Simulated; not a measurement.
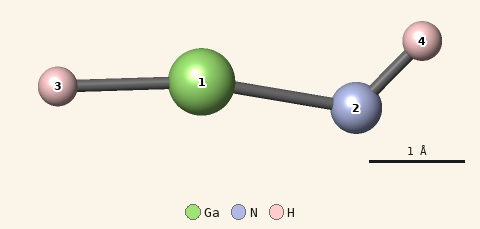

The starting structure (ball-and-stick view, seen at a tilt; atoms are numbered from 1 in the order of the input). Sticks mark near contacts. Bond lengths as drawn: Ga–H 1.53 Å, Ga–N 1.70 Å and H–N 1.01 Å.

## Geometry relaxation, with input and output: GaNH₂

System: GaNH₂.
Method: RKS PBE0-D4/def2-TZVP.

Figures and captions count atoms from 1; the log counts them from 0 in places.

Log:
```
Functional definition: PBE0
  name "PBE0"
  cite "Adamo & Barone, J. Chem. Phys. 110, 6158 (1999) doi:10.1063/1.478522"
  cite "Perdew, Burke & Ernzerhof, Phys. Rev. Lett. 77, 3865 (1996) doi:10.1103/PhysRevLett.77.3865"
  parent pbe
  parameter a = 0.25
  parameter kappa = 0.804
  parameter beta = 0.06672455060314922
  exchange = (1 - a)*pbe_x(kappa = kappa, mu = beta*pi^2/3) + a*exact_x
  correlation = pbe_c(beta = beta)
656 factors; their error is unknown
mean field evaluation 1: about -53877.8053 eV, gradient 7.8e1 eV
mean field evaluation 2: about -53775.7013 eV, gradient 1.6e2 eV
mean field evaluation 4: about -53890.2330 eV, gradient 1.4e1 eV
mean field evaluation 8: about -53890.5709 eV, gradient 1.6e-1 eV
mean field evaluation 16: about -53890.7609 eV, gradient 2.0e-4 eV
mean field -53890.76085036 eV, -1980.4489327809 hartree, gradient 3.6e-5 eV, S^2 0.000000; 0 other end points of the search recorded, 0 dependent functions left out
the calculation of the forces begins
reference -53890.76087386 eV, -1980.4489336447 hartree; 20, 20 occupied and 71, 71 virtual orbitals, 656 factors
relax step   1: F+E_penalty+E_count = -53890.79950078 eV  Δ(F+E_penalty+E_count) = +0.000e0 eV  max|allowed force component| = 1.210e-1 eV/Å  Δτ_max = 0.0000 Å  (27 SCF iters, accepted)
these checks for a lower state are left out or cut short: starts, cluster_reference, orbital_swaps, neighbouring_geometries, increment
656 factors; their error is unknown
mean field -53890.76333759 eV, -1980.4490241851 hartree, gradient 1.4e-5 eV, S^2 0.000000; 0 other end points of the search recorded, 0 dependent functions left out
the calculation of the forces begins
reference -53890.76336113 eV, -1980.4490250501 hartree; 20, 20 occupied and 71, 71 virtual orbitals, 656 factors
relax step   2: F+E_penalty+E_count = -53890.80200460 eV  Δ(F+E_penalty+E_count) = -2.504e-3 eV  max|allowed force component| = 6.360e-2 eV/Å  Δτ_max = 0.0173 Å  (31 SCF iters, accepted)
these checks for a lower state are left out or cut short: starts, cluster_reference, orbital_swaps, neighbouring_geometries, increment
656 factors; their error is unknown
mean field evaluation 32: about -53890.7644 eV, gradient 1.4e-5 eV
mean field -53890.76441124 eV, -1980.4490636411 hartree, gradient 1.4e-5 eV, S^2 0.000000; 0 other end points of the search recorded, 0 dependent functions left out
the calculation of the forces begins
reference -53890.76443482 eV, -1980.4490645077 hartree; 20, 20 occupied and 71, 71 virtual orbitals, 656 factors
relax step   3: F+E_penalty+E_count = -53890.80309213 eV  Δ(F+E_penalty+E_count) = -1.088e-3 eV  max|allowed force component| = 5.225e-2 eV/Å  Δτ_max = 0.0187 Å  (31 SCF iters, accepted)
these checks for a lower state are left out or cut short: starts, cluster_reference, orbital_swaps, neighbouring_geometries, increment
656 factors; their error is unknown
mean field -53890.76469361 eV, -1980.4490740179 hartree, gradient 1.2e-5 eV, S^2 0.000000; 0 other end points of the search recorded, 0 dependent functions left out
the calculation of the forces begins
reference -53890.76471723 eV, -1980.4490748860 hartree; 20, 20 occupied and 71, 71 virtual orbitals, 656 factors
relax step   4: F+E_penalty+E_count = -53890.80338914 eV  Δ(F+E_penalty+E_count) = -2.970e-4 eV  max|allowed force component| = 1.276e-1 eV/Å  Δτ_max = 0.0184 Å  (31 SCF iters, accepted)
these checks for a lower state are left out or cut short: starts, cluster_reference, orbital_swaps, neighbouring_geometries, increment
656 factors; their error is unknown
mean field -53890.76510789 eV, -1980.4490892424 hartree, gradient 1.6e-5 eV, S^2 0.000000; 0 other end points of the search recorded, 0 dependent functions left out
the calculation of the forces begins
reference -53890.76513152 eV, -1980.4490901107 hartree; 20, 20 occupied and 71, 71 virtual orbitals, 656 factors
relax step   5: F+E_penalty+E_count = -53890.80381477 eV  Δ(F+E_penalty+E_count) = -4.256e-4 eV  max|allowed force component| = 1.468e-2 eV/Å  Δτ_max = 0.0088 Å  (32 SCF iters, accepted)
these checks for a lower state are left out or cut short: starts, cluster_reference, orbital_swaps, neighbouring_geometries, increment
656 factors; their error is unknown
mean field -53890.76512133 eV, -1980.4490897364 hartree, gradient 1.6e-5 eV, S^2 0.000000; 0 other end points of the search recorded, 0 dependent functions left out
the calculation of the forces begins
reference -53890.76514496 eV, -1980.4490906047 hartree; 20, 20 occupied and 71, 71 virtual orbitals, 656 factors
relax step   6: F+E_penalty+E_count = -53890.80383423 eV  Δ(F+E_penalty+E_count) = -1.946e-5 eV  max|allowed force component| = 1.011e-3 eV/Å  Δτ_max = 0.0021 Å  (32 SCF iters, accepted)
656 factors; their error is unknown
mean field evaluation 64: about -53890.5746 eV, gradient 1.7e-1 eV
```

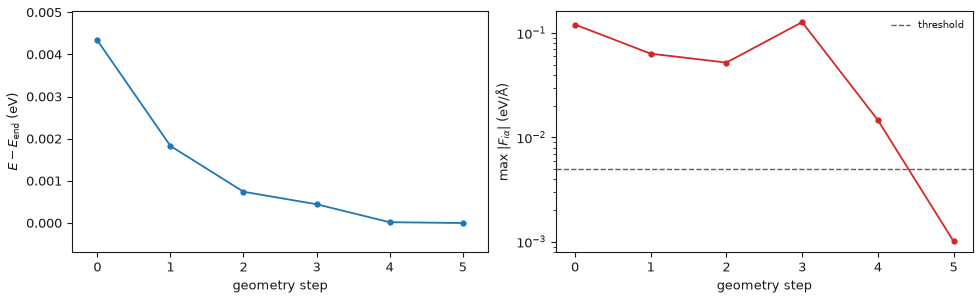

Progress of the relaxation, step by step (the first geometry is step 0 here and step 1 in the log).

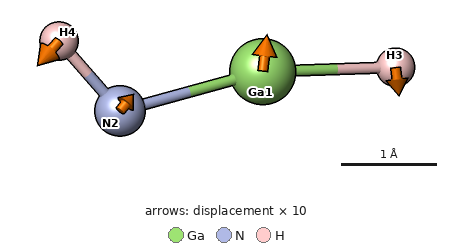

The starting structure with the displacements as orange arrows, magnified 10 times (ball-and-stick view, seen at an oblique angle). The two geometries are laid on each other by the best rigid fit. After 5 geometry steps the energy has fallen by 0.004 eV. The largest force component goes from 0.12 to 0.001 eV/Å. Ga1 moves most after the best rigid fit: 0.040 Å. By element the largest moves are Ga 0.040 Å, H 0.037 Å, N 0.025 Å. Distances before and after: Ga1–N2 1.698 → 1.692 Å. Among the angles that change: N2–Ga1–H3 167.7° → 164.2°, Ga1–N2–H4 119.5° → 122.2°. (Atoms are counted from 1 in the order of the input.)

```
mean field -53890.76512133 eV, -1980.4490897364 hartree, gradient 3.4e-5 eV, S^2 0.000000; 1 other end points of the search recorded, 0 dependent functions left out
the calculation of the forces begins
reference -53890.76514496 eV, -1980.4490906047 hartree; 20, 20 occupied and 71, 71 virtual orbitals, 656 factors
Total energy: -53890.80385786 eV, -1980.4505132775 hartree
Atom 0 at    -1.725946    -1.218653     0.944826 Å, force    -0.000946     0.000641    -0.000834 eV/Å
Atom 1 at    -2.474383    -0.907923    -0.540093 Å, force     0.001011     0.000331     0.000707 eV/Å
Atom 2 at    -0.800850    -1.184013     2.162000 Å, force     0.000720    -0.000303     0.000613 eV/Å
Atom 3 at    -3.277978    -1.435579    -0.860440 Å, force    -0.000785    -0.000669    -0.000486 eV/Å
Dipole moment:     0.131087    -0.262428     0.567710 e Å
```

Trajectory as extended XYZ (Å, eV, eV/Å), 6 frames, from step=1 to step=6:
```
4
Properties=species:S:1:pos:R:3:forces:R:3 step=1 energy=-53890.79950
Ga   -1.7085   -1.1876    0.9254   -0.1210  -0.0713  -0.0671
N    -2.4748   -0.8945   -0.5607    0.0836  -0.0003   0.1162
H    -0.8194   -1.2079    2.1705    0.0358   0.0551  -0.0287
H    -3.2765   -1.4562   -0.8289    0.0016   0.0165  -0.0204
4
Properties=species:S:1:pos:R:3:forces:R:3 step=2 energy=-53890.80200
Ga   -1.7171   -1.2016    0.9308   -0.0377  -0.0203  -0.0174
N    -2.4727   -0.8952   -0.5560    0.0136  -0.0309   0.0636
H    -0.8141   -1.1988    2.1662    0.0173   0.0239  -0.0141
H    -3.2753   -1.4506   -0.8348    0.0068   0.0273  -0.0321
4
Properties=species:S:1:pos:R:3:forces:R:3 step=3 energy=-53890.80309
Ga   -1.7290   -1.2116    0.9411    0.0283   0.0126  -0.0134
N    -2.4710   -0.8991   -0.5500   -0.0323  -0.0522   0.0385
H    -0.8047   -1.1911    2.1609   -0.0104   0.0036  -0.0002
H    -3.2744   -1.4443   -0.8458    0.0144   0.0361  -0.0250
4
Properties=species:S:1:pos:R:3:forces:R:3 step=4 energy=-53890.80339
Ga   -1.7239   -1.2116    0.9449   -0.0472  -0.0232  -0.0533
N    -2.4769   -0.9100   -0.5416    0.1276   0.0581   0.0921
H    -0.7997   -1.1880    2.1650   -0.0107   0.0175  -0.0273
H    -3.2786   -1.4366   -0.8620   -0.0697  -0.0524  -0.0115
4
Properties=species:S:1:pos:R:3:forces:R:3 step=5 energy=-53890.80381
Ga   -1.7248   -1.2203    0.9441   -0.0076   0.0086  -0.0069
N    -2.4747   -0.9076   -0.5404    0.0078  -0.0042   0.0147
H    -0.8011   -1.1831    2.1630   -0.0028  -0.0033  -0.0084
H    -3.2785   -1.4352   -0.8604    0.0026  -0.0011   0.0006
4
Properties=species:S:1:pos:R:3:forces:R:3 step=6 energy=-53890.80383
Ga   -1.7259   -1.2187    0.9448   -0.0009   0.0006  -0.0008
N    -2.4744   -0.9079   -0.5401    0.0010   0.0003   0.0007
H    -0.8008   -1.1840    2.1620    0.0007  -0.0003   0.0006
H    -3.2780   -1.4356   -0.8604   -0.0008  -0.0007  -0.0005
```

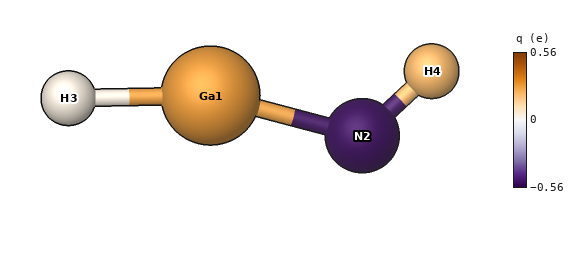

Mulliken charges, as the colour of each atom (ball-and-stick view, seen on its broad side; atoms are numbered from 1 in the order of the input; Mulliken charges depend strongly on the basis). By element: Ga +0.28, N −0.54 and H +0.04 to +0.22 e.

This output came from the following input.

Input:
```yaml
crystal:
  periodic: [false, false, false]
  atoms:
    - {symbol: Ga, position_ang: [-1.708461, -1.187626, 0.925426]}
    - {symbol: N, position_ang: [-2.474832, -0.894460, -0.560695]}
    - {symbol: H, position_ang: [-0.819360, -1.207861, 2.170495]}
    - {symbol: H, position_ang: [-3.276504, -1.456221, -0.828932]}
basis:
  gaussian: {orbitals: def2-TZVP}
hamiltonian: {xc: pbe0, dispersion: d4}
relax: {f_tol: 0.005, max_steps: 200}
```

Run as:
```bash
dft run in.yaml --threads 8 --pin off --events-out ev --progress --plain --max-ram 19148MiB
```

Results in brief:

```csv
quantity,value
outcome,converged
total energy,−53890.8039 eV
mean-field energy,−53890.7651 eV
dispersion energy,−0.0387 eV
SCF solution under orbital rotations,stable
largest force (length of the vector) at the end,0.001 eV/Å
dipole moment,3.07 D
hardware,"8 threads of Intel Xeon @ 2.50GHz, 31 GiB of memory available, shared host"
wall time,4 s (CPU time 21 s)
peak memory,0.55 GiB
```
